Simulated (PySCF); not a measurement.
**A diatomic session: NH**

What are the lowest state that PBE0 finds, the bond length, vibrational wavenumber and bond energy of NH, and how much do these hang on the method?

Method: H jorge-DZP-DKH, N jorge-DZP-DKH, spin-free X2C with a Gaussian nucleus; program: PySCF 2.14.0.

**What was measured.**

From Huber and Herzberg, Constants of Diatomic Molecules, 1979, for the gas: bond length Re 1.03621 Å; harmonic wavenumber ωe 3282.27 cm⁻¹.

How close the calculation comes is told below.

### Step 1. Input

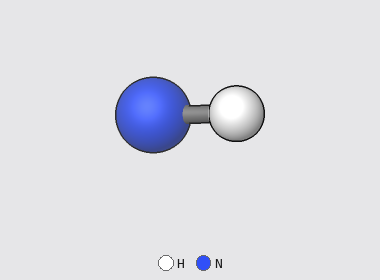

The two atoms at the starting distance (hydrogen white, nitrogen blue).

A driver script around PySCF takes these settings:

* atoms: H, N
* charge: 0
* basis: H jorge-DZP-DKH, N jorge-DZP-DKH
* Hamiltonian: spin-free X2C with a Gaussian nucleus
* basis functions: 20
* electrons treated: 8
* masses in u: 1.0078, 14.0031
* levels: PBE0, PBE, r²SCAN, LDA, BLYP, B2PLYP, HF, MP2, SCS-MP2, CCSD, CCSD(T)
* grid: 80 radial by 434 angular points
* occupations: held fixed by the projection of orbital angular momentum
* dissociation limit: H + N, each in its ground configuration
* starting distance in angstrom: 0.975
* values of 2S to try: 0, 2, 4

Launch:

```bash
$ OMP_NUM_THREADS=1 python dia.py task.json out
```

The job searches for the state first and then visits each distance with every level. Its results follow level by level.

### Step 2. Which determinant to follow

At the starting distance of 0.975 Å the search finds these solutions (others can lie among them):

| 2Ms+1 | unpaired | term | E (eV) | ⟨S²⟩ | ⟨Lz²⟩ | μ (D) |
| --- | --- | --- | --- | --- | --- | --- |
| 3 | π ↑↑ | ³Σ⁻ | 0.00 | 2.01 | 0.00 | -1.68 |
| 1 | π ↑↓ | not assigned | 0.64 | 1.00 | 2.01 | -1.67 |
| 1 | none | not assigned | 2.49 | 0.00 | 2.00 | -1.70 |
| 3 | σ ↑, π ↑ | ³Π | 3.66 | 2.00 | 1.00 | -1.27 |
| 1 | σ ↓, π ↑ | not assigned | 4.46 | 1.01 | 1.00 | -1.44 |
| 5 | σ ↑↑, π ↑↑ | ⁵Σ⁻ | 9.71 | 6.00 | 0.00 | 3.60 |
| 3 | σ ↑, π ↑ | ³Π | 9.88 | 2.00 | 1.00 | 3.20 |

7 of 13 solutions are listed, lowest first.

A term symbol stands only where ⟨S²⟩ and ⟨Lz²⟩ are near those of a pure state. A positive dipole means H(−)N(+).

Followed over a short scan are these candidates:

| 2Ms+1 | unpaired | R at minimum (Å) | energy at minimum (eV) |
| --- | --- | --- | --- |
| 3 | π ↑↑ | 1.06 | 0.00 |
| 1 | π ↑↓ | 1.06 | 0.64 |

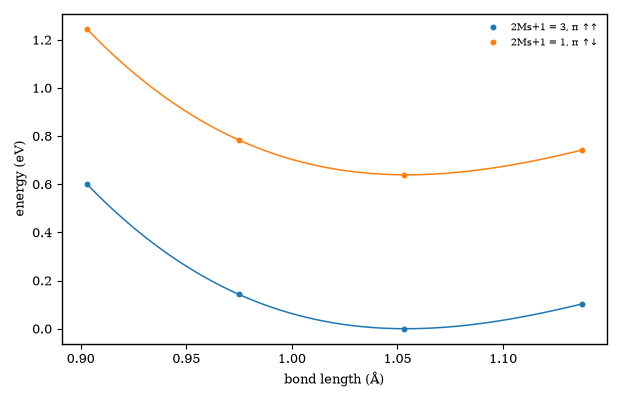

The followed solutions along the bond.

The search made 13 SCF attempts at the starting distance; with the short scans it took 2.7 s of wall time (1 thread of Arm Neoverse V1, shared host).

### Step 3. First curve: PBE0

State followed: ³Σ⁻ (triplet), unpaired electrons π ↑↑. The scan is laid around 1.056 Å.

Log of the SCF at 1.056 Å:

```text
******** <class 'pyscf.dft.uks_symm.SymAdaptedUKS'> ********
method = SymAdaptedUKS
initial guess = minao
damping factor = 0
level_shift factor = 0
DIIS = <class 'pyscf.scf.diis.CDIIS'>
diis_start_cycle = 1
diis_space = 10
diis_damp = 0
SCF conv_tol = 1e-09
SCF conv_tol_grad = None
SCF max_cycles = 60
direct_scf = False
max_memory 909 MB (current use 228 MB)
number electrons alpha = 5  beta = 3
XC library pyscf.dft.libxc version 7.0.0
    S. Lehtola, C. Steigemann, M. J.T. Oliveira, and M. A.L. Marques.,  SoftwareX 7, 1–5 (2018)
XC functionals = PBE0
    C. Adamo and V. Barone.,  J. Chem. Phys. 110, 6158 (1999)
    M. Ernzerhof and G. E. Scuseria.,  J. Chem. Phys. 110, 5029 (1999)
small_rho_cutoff = 0
Overwritten attributes  get_j get_k get_hcore get_occ get_jk  of <class 'pyscf.dft.uks_symm.SymAdaptedUKS'>
<class 'pyscf.dft.uks_symm.SymAdaptedUKS'> does not have attributes  refdm
Set gradient conv threshold to 3.16228e-05
init E= -55.1941599069153
cycle= 1 E= -55.1954613106732  delta_E= -0.0013  |g|= 0.000794  |ddm|= 0.00246
cycle= 2 E= -55.1954616100992  delta_E= -2.99e-07  |g|= 0.000259  |ddm|= 0.000937
cycle= 3 E= -55.195461642469  delta_E= -3.24e-08  |g|= 4.26e-05  |ddm|= 0.000246
cycle= 4 E= -55.1954616434604  delta_E= -9.91e-10  |g|= 1.39e-05  |ddm|= 5.83e-05
Extra cycle  E= -55.195461643559  delta_E= -9.87e-11  |g|= 1.06e-05  |ddm|= 2.58e-05
converged SCF energy = -55.195461643559  <S^2> = 2.0056118  2S+1 = 3.0037389
```

Points of the scan, energies from the lowest:

| R (Å) | E (eV) | μ (D) | Mulliken charge of H (e) | Mayer bond order | ⟨S²⟩ | HOMO (eV) | LUMO (eV) |
| --- | --- | --- | --- | --- | --- | --- | --- |
| 0.9082 | 0.5533 | -1.72 | 0.13 | 1.01 | 2.00 | -9.56 | -2.15 |
| 0.9504 | 0.2560 | -1.70 | 0.14 | 1.00 | 2.00 | -9.53 | -2.13 |
| 0.9926 | 0.0838 | -1.67 | 0.15 | 0.98 | 2.01 | -9.50 | -2.11 |
| 1.0243 | 0.0194 | -1.65 | 0.15 | 0.98 | 2.01 | -9.49 | -2.10 |
| 1.0560 | 0.0000 | -1.63 | 0.16 | 0.97 | 2.01 | -9.49 | -2.09 |
| 1.0877 | 0.0174 | -1.60 | 0.16 | 0.97 | 2.01 | -9.48 | -2.08 |
| 1.1299 | 0.0864 | -1.56 | 0.17 | 0.96 | 2.01 | -9.48 | -2.08 |
| 1.1827 | 0.2286 | -1.51 | 0.17 | 0.96 | 2.01 | -9.49 | -2.07 |
| 1.2461 | 0.4560 | -1.44 | 0.17 | 0.95 | 2.01 | -9.51 | -2.08 |
| 1.3306 | 0.8161 | -1.34 | 0.16 | 0.95 | 2.01 | -9.52 | -2.09 |

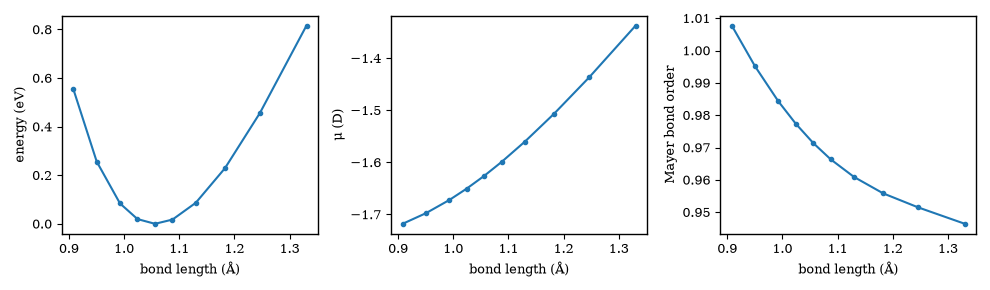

The PBE0 energy and properties against bond length.

Fit: Re = 1.056 Å, ωe = 3255 cm⁻¹, ωexe = 69.0 cm⁻¹, αe = 0.579 cm⁻¹, Be = 16.09 cm⁻¹, De = 3.49 eV, μ = -1.63 D.

Orbitals nearest the gap at 1.056 Å:

| spin | orbital | ε (eV) | filled | made of |
| --- | --- | --- | --- | --- |
| α | σ | -23.48 | yes | N s 81 %, H s 14 % |
| β | σ | -20.01 | yes | N s 69 %, H s 25 % |
| α | σ | -11.12 | yes | N p 63 %, H s 22 %, N s 14 % |
| β | σ | -9.80 | yes | N p 59 %, N s 22 %, H s 19 % |
| α | π | -9.49 | yes | N p 99 % |
| α | π | -9.49 | yes | N p 99 % |
| β | π | -2.09 | no | N p 99 % |
| β | π | -2.09 | no | N p 99 % |
| α | σ | 1.75 | no | diffuse, shares unclear |
| α | π | 13.48 | no | N p 100 % |

Polarisability there: 8.9 bohr³ along the bond, 4.6 across it. Without diffuse functions these come out too small, above all across the bond.

### Step 4. Fields at the reference distance

Orbitals, density, ELF and potential are computed afterwards from the orbital file.

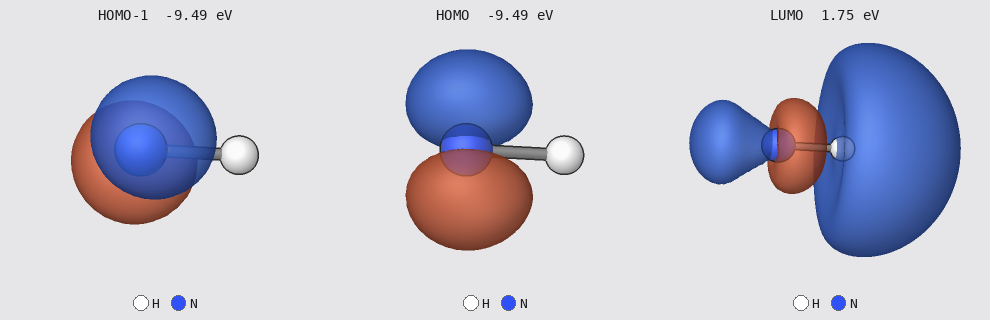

Frontier orbitals at PBE0 (alpha spin); each surface holds 70 % of the orbital's density, blue and red mark the sign.

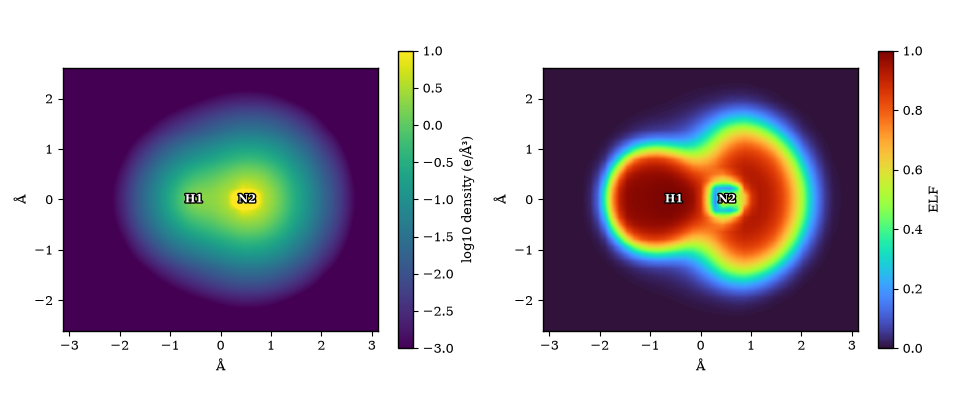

Density (left) and ELF (right) in a plane through or near 2 of the atoms.

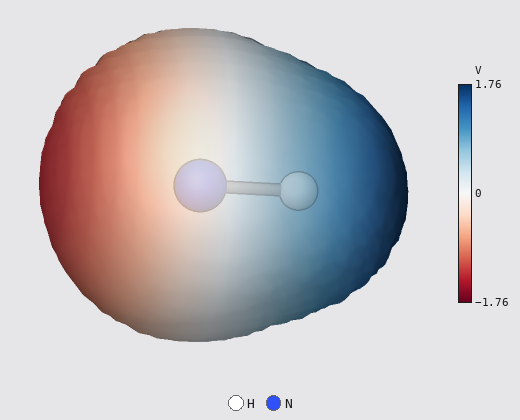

The potential that a unit positive charge feels on the 0.002 e/bohr³ surface, from the 1st to the 99th percentile, from -1.29 V near N2 to 1.76 V near H1.

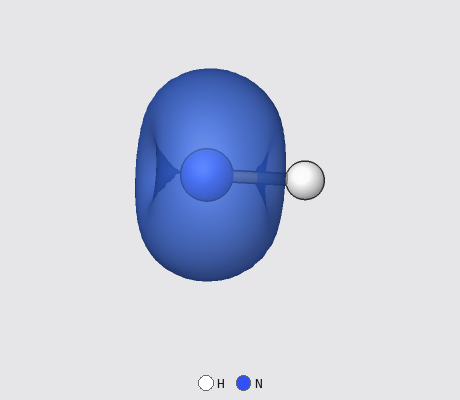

Spin density at ±0.09 e/Å³ (alpha excess blue, beta excess red).

### Step 5. Excited determinants

State 2: Ms = 0 determinant of mixed spin (⟨S²⟩ = 1.00), unpaired electrons π ↑↓, an excited solution.

Log of the SCF at 1.056 Å:

```text
[... 13 set-up lines left out, the same as in an earlier log ...]
max_memory 909 MB (current use 236 MB)
number electrons alpha = 4  beta = 4
[... 7 set-up lines left out, the same as in an earlier log ...]
init E= -55.1706660914922
cycle= 1 E= -55.1719726040164  delta_E= -0.00131  |g|= 0.000797  |ddm|= 0.00244
cycle= 2 E= -55.1719729006794  delta_E= -2.97e-07  |g|= 0.000262  |ddm|= 0.000937
cycle= 3 E= -55.1719729333289  delta_E= -3.26e-08  |g|= 3.67e-05  |ddm|= 0.00024
cycle= 4 E= -55.171972933979  delta_E= -6.5e-10  |g|= 1.17e-05  |ddm|= 4.94e-05
Extra cycle  E= -55.1719729339987  delta_E= -1.98e-11  |g|= 9.87e-06  |ddm|= 2.05e-05
converged SCF energy = -55.1719729339987  <S^2> = 1.0030065  2S+1 = 2.2387554
```

Re = 1.056 Å, ωe = 3262 cm⁻¹; the determinant mixes terms (⟨S²⟩ = 1.00, ⟨Lz²⟩ = 2.01), so these belong to no real state. Its minimum lies 0.64 eV above that of the lowest state.

Energy (eV) from the lowest point of the lowest state:

| R (Å) | lowest | state 2 |
| --- | --- | --- |
| 0.908 | 0.553 | 1.197 |
| 0.950 | 0.256 | 0.898 |
| 0.993 | 0.084 | 0.724 |
| 1.024 | 0.019 | 0.659 |
| 1.056 | 0.000 | 0.639 |
| 1.088 | 0.017 | 0.656 |
| 1.130 | 0.086 | 0.725 |
| 1.183 | 0.229 | 0.868 |
| 1.246 | 0.456 | 1.097 |
| 1.331 | 0.816 | 1.463 |

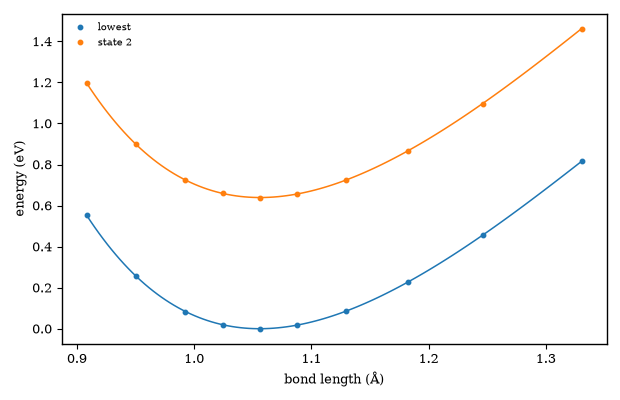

PBE0 curves of the followed states.

### Step 6. PBE (GGA)

Output of the SCF at 1.056 Å:

```text
[... 17 set-up lines left out, the same as in an earlier log ...]
XC functionals = PBE
    J. P. Perdew, K. Burke, and M. Ernzerhof.,  Phys. Rev. Lett. 77, 3865 (1996)
    J. P. Perdew, K. Burke, and M. Ernzerhof.,  Phys. Rev. Lett. 78, 1396 (1997)
    J. P. Perdew, K. Burke, and M. Ernzerhof.,  Phys. Rev. Lett. 77, 3865 (1996)
    J. P. Perdew, K. Burke, and M. Ernzerhof.,  Phys. Rev. Lett. 78, 1396 (1997)
[... 2 set-up lines left out, the same as in an earlier log ...]
init E= -55.1852270748608
cycle= 1 E= -55.1854937694422  delta_E= -0.000267  |g|= 0.00407  |ddm|= 0.0332
cycle= 2 E= -55.1854915644384  delta_E= 2.21e-06  |g|= 0.00464  |ddm|= 0.00907
cycle= 3 E= -55.1855030267138  delta_E= -1.15e-05  |g|= 0.00033  |ddm|= 0.00504
cycle= 4 E= -55.1855030880821  delta_E= -6.14e-08  |g|= 8.45e-05  |ddm|= 0.000362
cycle= 5 E= -55.1855030930633  delta_E= -4.98e-09  |g|= 1.17e-05  |ddm|= 0.000116
cycle= 6 E= -55.185503093241  delta_E= -1.78e-10  |g|= 2.05e-06  |ddm|= 2.54e-05
Extra cycle  E= -55.1855030932459  delta_E= -4.86e-12  |g|= 1.16e-06  |ddm|= 4.43e-06
converged SCF energy = -55.1855030932459  <S^2> = 2.0043769  2S+1 = 3.0029165
```

Re = 1.071 Å, ωe = 3092 cm⁻¹, ωexe = 69.9 cm⁻¹, αe = 0.598 cm⁻¹, Be = 15.64 cm⁻¹, De = 3.62 eV, μ = -1.55 D. 2.1 s of CPU time for 12 points, integrals apart.

### Step 7. r²SCAN (meta-GGA)

Output of the SCF at 1.056 Å:

```text
[... 17 set-up lines left out, the same as in an earlier log ...]
XC functionals = R2SCAN
    J. W. Furness, A. D. Kaplan, J. Ning, J. P. Perdew, and J. Sun.,  J. Phys. Chem. Lett. 11, 8208-8215 (2020)
    J. W. Furness, A. D. Kaplan, J. Ning, J. P. Perdew, and J. Sun.,  J. Phys. Chem. Lett. 11, 9248-9248 (2020)
    J. W. Furness, A. D. Kaplan, J. Ning, J. P. Perdew, and J. Sun.,  J. Phys. Chem. Lett. 11, 8208-8215 (2020)
    J. W. Furness, A. D. Kaplan, J. Ning, J. P. Perdew, and J. Sun.,  J. Phys. Chem. Lett. 11, 9248-9248 (2020)
[... 2 set-up lines left out, the same as in an earlier log ...]
init E= -55.2301132105368
cycle= 1 E= -55.230305245176  delta_E= -0.000192  |g|= 0.00275  |ddm|= 0.0198
cycle= 2 E= -55.2303115834371  delta_E= -6.34e-06  |g|= 0.00121  |ddm|= 0.0048
cycle= 3 E= -55.2303121994284  delta_E= -6.16e-07  |g|= 0.000907  |ddm|= 0.00207
cycle= 4 E= -55.2303126941191  delta_E= -4.95e-07  |g|= 8.59e-05  |ddm|= 0.00103
cycle= 5 E= -55.2303127052147  delta_E= -1.11e-08  |g|= 2.28e-05  |ddm|= 0.000192
cycle= 6 E= -55.2303127060211  delta_E= -8.06e-10  |g|= 5.48e-06  |ddm|= 6.49e-05
Extra cycle  E= -55.2303127060464  delta_E= -2.53e-11  |g|= 2.23e-06  |ddm|= 1.01e-05
converged SCF energy = -55.2303127060464  <S^2> = 2.0079124  2S+1 = 3.0052703
```

Re = 1.058 Å, ωe = 3201 cm⁻¹, ωexe = 72.8 cm⁻¹, αe = 0.606 cm⁻¹, Be = 16.01 cm⁻¹, De = 3.44 eV, μ = -1.62 D. 3.2 s of CPU time for 12 points, integrals apart.

### Step 8. LDA

Output of the SCF at 1.056 Å:

```text
[... 13 set-up lines left out, the same as in an earlier log ...]
max_memory 909 MB (current use 238 MB)
[... 3 set-up lines left out, the same as in an earlier log ...]
XC functionals = LDA,VWN
    P. A. M. Dirac.,  Math. Proc. Cambridge Philos. Soc. 26, 376 (1930)
    F. Bloch.,  Z. Phys. 57, 545 (1929)
    S. H. Vosko, L. Wilk, and M. Nusair.,  Can. J. Phys. 58, 1200 (1980)
[... 2 set-up lines left out, the same as in an earlier log ...]
init E= -54.7711023873336
cycle= 1 E= -54.7737407864275  delta_E= -0.00264  |g|= 0.0231  |ddm|= 0.0615
cycle= 2 E= -54.7737566805679  delta_E= -1.59e-05  |g|= 0.0112  |ddm|= 0.0221
cycle= 3 E= -54.7737954685605  delta_E= -3.88e-05  |g|= 0.00611  |ddm|= 0.0164
cycle= 4 E= -54.7738150839371  delta_E= -1.96e-05  |g|= 0.000306  |ddm|= 0.00628
cycle= 5 E= -54.7738151470904  delta_E= -6.32e-08  |g|= 3.58e-05  |ddm|= 0.000443
cycle= 6 E= -54.7738151482156  delta_E= -1.13e-09  |g|= 6.49e-06  |ddm|= 5.75e-05
cycle= 7 E= -54.7738151482566  delta_E= -4.1e-11  |g|= 6.29e-07  |ddm|= 1.24e-05
Extra cycle  E= -54.7738151482571  delta_E= -4.41e-13  |g|= 1.98e-07  |ddm|= 1.11e-06
converged SCF energy = -54.7738151482571  <S^2> = 2.0047023  2S+1 = 3.0031333
```

Re = 1.074 Å, ωe = 3068 cm⁻¹, ωexe = 69.1 cm⁻¹, αe = 0.594 cm⁻¹, Be = 15.53 cm⁻¹, De = 3.92 eV, μ = -1.62 D.

### Step 9. BLYP (GGA)

The SCF at the reference distance, 1.056 Å, printed:

```text
[... 13 set-up lines left out, the same as in an earlier log ...]
max_memory 909 MB (current use 237 MB)
[... 3 set-up lines left out, the same as in an earlier log ...]
XC functionals = BLYP
    A. D. Becke.,  Phys. Rev. A 38, 3098 (1988)
    C. Lee, W. Yang, and R. G. Parr.,  Phys. Rev. B 37, 785 (1988)
    B. Miehlich, A. Savin, H. Stoll, and H. Preuss.,  Chem. Phys. Lett. 157, 200 (1989)
[... 2 set-up lines left out, the same as in an earlier log ...]
init E= -55.2392056071285
cycle= 1 E= -55.2397337183311  delta_E= -0.000528  |g|= 0.00365  |ddm|= 0.0456
cycle= 2 E= -55.2397356829169  delta_E= -1.96e-06  |g|= 0.00287  |ddm|= 0.0059
cycle= 3 E= -55.2397393512735  delta_E= -3.67e-06  |g|= 0.000778  |ddm|= 0.00343
cycle= 4 E= -55.2397396934414  delta_E= -3.42e-07  |g|= 0.000116  |ddm|= 0.000988
cycle= 5 E= -55.2397397016852  delta_E= -8.24e-09  |g|= 1.92e-05  |ddm|= 0.000145
cycle= 6 E= -55.2397397019736  delta_E= -2.88e-10  |g|= 2.86e-06  |ddm|= 2.57e-05
Extra cycle  E= -55.2397397019834  delta_E= -9.82e-12  |g|= 1.66e-06  |ddm|= 5.96e-06
converged SCF energy = -55.2397397019834  <S^2> = 2.0041481  2S+1 = 3.0027641
```

Re = 1.074 Å, ωe = 3032 cm⁻¹, ωexe = 70.6 cm⁻¹, αe = 0.613 cm⁻¹, Be = 15.54 cm⁻¹, De = 3.64 eV, μ = -1.53 D.

### Step 10. B2PLYP (double hybrid)

Log of the SCF at 1.056 Å:

```text
[... 17 set-up lines left out, the same as in an earlier log ...]
XC functionals = 0.53*HF + 0.47*B88, 0.73*LYP
[... 5 set-up lines left out, the same as in an earlier log ...]
init E= -55.172893653461
cycle= 1 E= -55.1731510607305  delta_E= -0.000257  |g|= 0.00418  |ddm|= 0.0225
cycle= 2 E= -55.1731658134356  delta_E= -1.48e-05  |g|= 0.00149  |ddm|= 0.00504
cycle= 3 E= -55.1731684179085  delta_E= -2.6e-06  |g|= 0.000768  |ddm|= 0.0026
cycle= 4 E= -55.1731690048578  delta_E= -5.87e-07  |g|= 0.000249  |ddm|= 0.00114
cycle= 5 E= -55.173169118585  delta_E= -1.14e-07  |g|= 7.52e-05  |ddm|= 0.000618
cycle= 6 E= -55.1731691314971  delta_E= -1.29e-08  |g|= 1.41e-05  |ddm|= 0.000264
cycle= 7 E= -55.1731691318665  delta_E= -3.69e-10  |g|= 1.14e-06  |ddm|= 4.98e-05
Extra cycle  E= -55.173169131868  delta_E= -1.47e-12  |g|= 4.29e-07  |ddm|= 1.95e-06
converged SCF energy = -55.173169131868  <S^2> = 2.0077418  2S+1 = 3.0051568
```

Re = 1.055 Å, ωe = 3254 cm⁻¹, ωexe = 71.0 cm⁻¹, αe = 0.591 cm⁻¹, Be = 16.12 cm⁻¹, De = 3.39 eV, μ = -1.66 D. 1.9 s of CPU time for 12 points, integrals apart.

### Step 11. UHF (mean field)

Log of the SCF at 1.056 Å:

```text
******** <class 'pyscf.scf.uhf_symm.SymAdaptedUHF'> ********
method = SymAdaptedUHF
[... 13 set-up lines left out, the same as in an earlier log ...]
Overwritten attributes  get_j get_k get_hcore get_occ get_jk  of <class 'pyscf.scf.uhf_symm.SymAdaptedUHF'>
<class 'pyscf.scf.uhf_symm.SymAdaptedUHF'> does not have attributes  refdm
[... 1 set-up line left out, the same as in an earlier log ...]
init E= -54.9980431367063
cycle= 1 E= -55.0003735489719  delta_E= -0.00233  |g|= 0.0165  |ddm|= 0.0535
cycle= 2 E= -55.0005890179797  delta_E= -0.000215  |g|= 0.0073  |ddm|= 0.019
cycle= 3 E= -55.0006537914761  delta_E= -6.48e-05  |g|= 0.00293  |ddm|= 0.0111
cycle= 4 E= -55.0006674291675  delta_E= -1.36e-05  |g|= 0.00141  |ddm|= 0.00511
cycle= 5 E= -55.0006717003809  delta_E= -4.27e-06  |g|= 0.00056  |ddm|= 0.00358
cycle= 6 E= -55.0006725573356  delta_E= -8.57e-07  |g|= 0.000121  |ddm|= 0.00222
cycle= 7 E= -55.0006725927079  delta_E= -3.54e-08  |g|= 1.86e-05  |ddm|= 0.000518
cycle= 8 E= -55.0006725931893  delta_E= -4.81e-10  |g|= 3.77e-06  |ddm|= 4.38e-05
Extra cycle  E= -55.0006725932047  delta_E= -1.54e-11  |g|= 1.83e-06  |ddm|= 5.08e-06
converged SCF energy = -55.0006725932047  <S^2> = 2.0149487  2S+1 = 3.0099493
```

Re = 1.035 Å, ωe = 3488 cm⁻¹, ωexe = 75.8 cm⁻¹, αe = 0.573 cm⁻¹, Be = 16.75 cm⁻¹, De = 2.06 eV, μ = -1.74 D.

(Part 1 of 2 ends here.)
